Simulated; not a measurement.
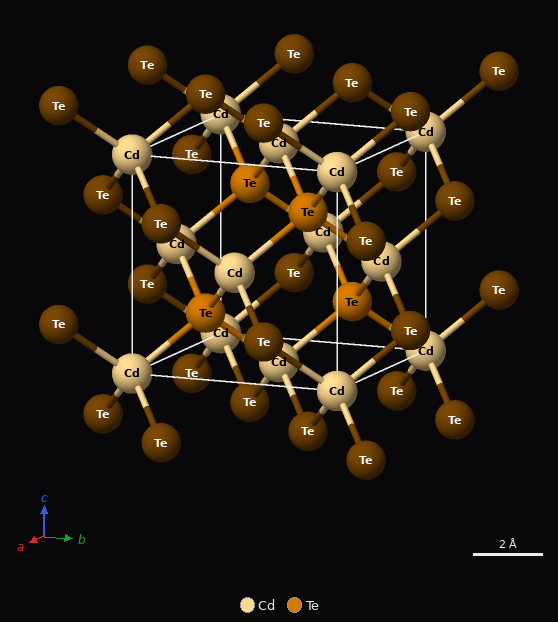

Figure 1. The structure (ball-and-stick view of the cell 4 times as large as that of the calculation, set on its symmetry axes, seen slightly off an axis; neighbours outside the cell are drawn fainter). Near neighbours in the crystal (not all of them lie inside the picture): Cd has 4 Te at 2.84 Å; Te has 4 Cd at 2.84 Å.

# Run report: CdTe, single-point calculation

- system: CdTe (2 atoms in the cell)
- method: DFT, r2SCAN, plane waves, PAW, no spin polarisation

The structure derives from a Materials Project entry.

## Input
```yaml
crystal:
  lattice:
    - [0.0, 3.277894723, 3.277894723]
    - [3.277894723, 0.0, 3.277894723]
    - [3.277894723, 3.277894723, 0.0]
  atoms:
    - { symbol: Cd, position: [0.0, 0.0, 0.0] }
    - { symbol: Te, position: [0.25, 0.25, 0.25] }
basis:
  ecutwfc: 500
kpoints:
  mp_grid: { grid: [2, 2, 2] }
hamiltonian:
  xc: r2scan
scf:
  occupations: { method: gaussian, width: 0.02 }
output:
  forces: true
  eigenvalues: true
  stress: true
accuracy: medium
```

Launch command:
```bash
dft run input.yaml --threads 8 --pin off --max-ram 14336MiB --backend cpu --events-out ev --progress --plain --runs-dir out
```

## The program's output
```
Engine: dft, aarch64-unknown-linux-gnu
Pseudopotentials: kind: paw
Pseudopotential: Cd, paw, valence charge 20, recommended cutoff 500 eV (meta_gga), Cd.paw
Pseudopotential: Te, paw, valence charge 16, recommended cutoff 500 eV (meta_gga), Te.paw
Functional definition: r2SCAN
  parameter k0 = 0.174
  parameter k1 = 0.065
  parameter a1 = 4.9479
  exchange = r2scan_x(k0 = k0, k1 = k1, a1 = a1)
  correlation = r2scan_c
Crystal: 2 atoms, lattice volume = 70.439 Å³
Basis set: ecut = 500 eV, 1807 PW (Γ), exchange–correlation on 144×144×144 points (64 copies of the dense FFT grid, shifted against one another)
Bands: 22, of which v1, the nominal top of the filled ones, is band 18 counted from 1 (17 counted from 0)
Symmetry: 24 space group operations
Space group: F-43m (ITA 216), of the structure as read, at distance tolerance 4.1e-5 Å
k-points: 3 of 8
Non-local potential: Cd, projectors of the file, l = 0: 3, l = 1: 2, l = 2: 2, l = 3: 1
Non-local potential: Te, projectors of the file, l = 0: 2, l = 1: 2, l = 2: 2, l = 3: 2
PAW form: soft (Blöchl's): semilocal exchange-correlation on the pseudo side does not see the compensation charge
PAW frozen core: Cd, regenerated for the run's functional (the file was generated under x = pbe(κ = 0.804, μ = 0.2195149727645171), c = pbe(β = 0.06672455060314922))
PAW frozen core: Te, regenerated for the run's functional (the file was generated under x = pbe(κ = 0.804, μ = 0.2195149727645171), c = pbe(β = 0.06672455060314922))
PAW one-centre angular grid: Cd, 590 points (default); XC on 160 Gauss nodes
PAW one-centre angular grid: Te, 590 points (default); XC on 160 Gauss nodes
Initial density: superposition of atomic densities (neutral atoms: chi_scale 0, normalization atom), corrected by the library's trained network
Initial wavefunctions: pseudopotential atomic-orbital guess
Functional: x = r2scan, c = r2scan; τ floored in thin density (d = 2e-4 eV/Å³)
SCF iter   1: F=—  HF=-15262.983221 eV  |F-HF|=—  |Δ(HF+E_count)|=         —  Δρ=9.53e-3  dr2=1.04e-1  dr2_τ=1.63e-2  ethr=1.77e-3  ⟨swp⟩=6.3  Hψ=303  notcnv=0
preconditioner: auto → none  [insulator: Δε(μ)=1.121 eV  Ē_g=11.915 eV  σ=0.020 eV  W_gap=1.00  n_scr=14 (ndim 8)  ℏωp=18.8 eV  f_vac=0.199  D(μ)=0.00/eV (n_scr^D=0)  ε∞_Penn≈3.5]
SCF iter   2: F=—  HF=-15262.976221 eV  |F-HF|=—  |Δ(HF+E_count)|=   7.00e-3  Δρ=4.06e-3  dr2=8.19e-3  dr2_τ=1.07e-3  ethr=2.88e-4  ⟨swp⟩=3.0  Hψ=141  notcnv=0
SCF iter   3: F=—  HF=-15262.978898 eV  |F-HF|=—  |Δ(HF+E_count)|=   2.68e-3  Δρ=1.64e-3  dr2=1.31e-3  dr2_τ=1.25e-4  ethr=2.27e-5  ⟨swp⟩=3.0  Hψ=126  notcnv=0
SCF iter   4: F=—  HF=-15262.979267 eV  |F-HF|=—  |Δ(HF+E_count)|=   3.69e-4  Δρ=5.55e-4  dr2=1.32e-4  dr2_τ=5.81e-6  ethr=3.64e-6  ⟨swp⟩=2.0  Hψ=104  notcnv=0
SCF iter   5: F=—  HF=-15262.979285 eV  |F-HF|=—  |Δ(HF+E_count)|=   1.79e-5  Δρ=1.35e-4  dr2=5.81e-6  dr2_τ=5.23e-7  ethr=3.66e-7  ⟨swp⟩=2.0  Hψ=117  notcnv=0
SCF iter   6: F=—  HF=-15262.979328 eV  |F-HF|=—  |Δ(HF+E_count)|=   4.35e-5  Δρ=1.19e-5  dr2=5.90e-8  dr2_τ=4.80e-9  ethr=2.78e-10  ⟨swp⟩=5.0  Hψ=361  notcnv=0
SCF iter   7: F=-15262.979328 eV  HF=-15262.979328 eV  |F-HF|=8.77e-10  |Δ(HF+E_count)|=   5.30e-8  Δρ=2.08e-6  dr2=1.92e-9  dr2_τ=2.08e-10  ethr=1.64e-10  ⟨swp⟩=2.7  Hψ=243  notcnv=0
SCF 1 converged in 7 iterations: F = -15262.979328 eV  dr2 = 1.92e-9
  greatest PAW one-centre occupation: 1.001 electrons in one spin orbital (limit 2), on the Cd atom at site 0 (counted from 0), in its partial waves of l = 1
```

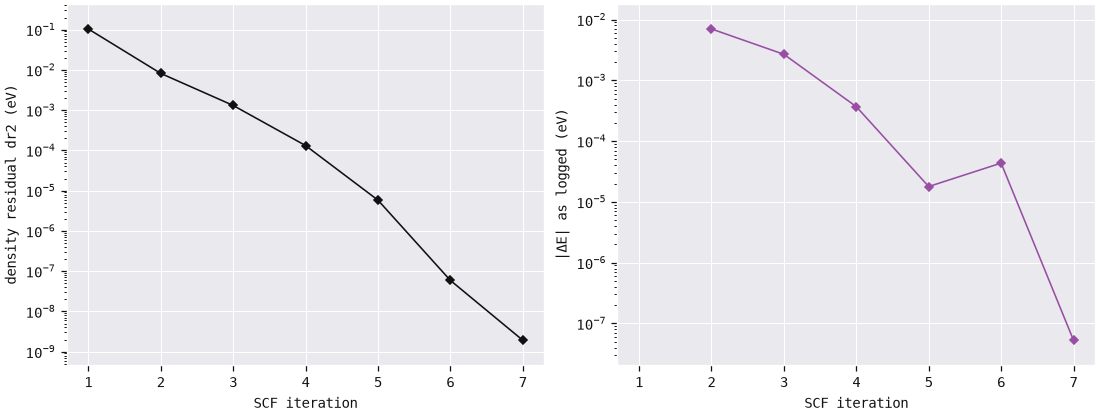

Figure 2. Convergence of the self-consistent field: density residual dr2 and size of the energy change against the SCF iteration. The residual falls at every step.

```
SCF converged after 7 iterations
Free energy (F): -15262.979328 eV
Harris-Foulkes:  -15262.979328 eV  (|F-HF|=8.77e-10)
Internal energy: -15262.979328 eV  (E = F + TS)
E sigma→0 (E₀):  -15262.979328 eV
Fermi energy:    7.501950 eV
--- Per-component energies (eV) ---
  E_band       = -834.100445
  E_kinetic    = 687.643781
  E_local      = -5504.079265  (includes V_loc(G=0)·N_el)
  E_nonlocal   = -274.579731
  E_hartree    = 2772.807771
  E_xc         = -283.549525
  E_vxc        = -357.474323  (∫ρ·V_xc dr)
  E_paw        = -8794.143824  (= ΣΔE_a)
  E_vpaw       = -955.296832  (= ΣTr[D̂ρ^β])
  E_aug_tail   = -0.000032  (compensation charges beyond the density's cutoff)
  E_vtau       = 24.069918  (kinetic-family band-sum trace: ∫τ·v_τ [+ j·A + Jᵃ·Aᵃ] dr)
  E_ewald      = -3866.798589
  E_core_change = -0.279915  (= ΣΔE_core)
  E_smearing   = -0.000000  (= −TS)
  E_closure    = -0.000000  (closes the sum)
  Σ components = -15262.979328   (vs F -15262.979328, Δ=0.00e0)
--- Forces (eV/Å), atoms counted from 1 ---
  atom   1  Cd     0.00000000    -0.00000000     0.00000000
  atom   2  Te    -0.00000000     0.00000000    -0.00000000
  max |Σ_I F_I| component: 9.48e-17 eV/Å
--- Stress (GPa, compression-positive) ---
        3.403239       0.000000      -0.000000
       -0.000000       3.403239       0.000000
       -0.000000       0.000000       3.403239
  P = ⅓ Tr σ = 3.4032 GPa (34.032 kbar)
--- Band table (eV) ---
  k-point 0: bands = ["-98.2247", "-58.3820", "-58.3820", "-58.3820", "-29.3809", "-29.3809", "-29.3809", "-29.3699", "-29.3699", "-4.2835", "-1.8243", "-1.8243", "-1.8243", "-1.5916", "-1.5916", "6.9751", "6.9751", "6.9751", "8.0284", "11.8922", "11.8922", "11.8922"]
  k-point 1: bands = ["-98.2247", "-58.3820", "-58.3820", "-58.3820", "-29.3810", "-29.3806", "-29.3806", "-29.3698", "-29.3698", "-3.9296", "-1.7667", "-1.7667", "-1.5828", "-1.5828", "-1.1847", "2.6017", "6.2226", "6.2226", "9.0468", "12.4357", "12.4357", "14.1840"]
  k-point 2: bands = ["-98.2247", "-58.3821", "-58.3820", "-58.3820", "-29.3814", "-29.3803", "-29.3803", "-29.3700", "-29.3695", "-3.8276", "-1.6776", "-1.6776", "-1.6756", "-1.5641", "-1.0200", "2.7023", "5.1533", "5.1533", "9.7578", "9.8409", "16.1815", "16.5108"]
```

## Summary

| quantity | value |
| --- | --- |
| outcome | converged |
| space group (tolerance 0.01 Å) | F-43m (216) |
| electrons treated | 36 |
| free energy | −15262.9793 eV |
| Fermi energy | 7.502 eV |
| gap on the k-point mesh | 1.05 eV |
| pressure | 3.40 GPa |
| largest force (length of the vector) | under 0.001 eV/Å |
| hardware | 8 threads of Arm Neoverse V2, 24 GiB of memory available, shared host |
| wall time | 0.56 s (CPU time 2.7 s) |
| peak memory | 0.53 GiB |

## Remarks

Settings chosen away from the usual ones: kpoints.mp_grid.grid set to [2, 2, 2] (from [6, 6, 6]); accuracy set to medium. These settings are looser than, or depart from, a standard set-up, so the numbers are not reference values for this system.
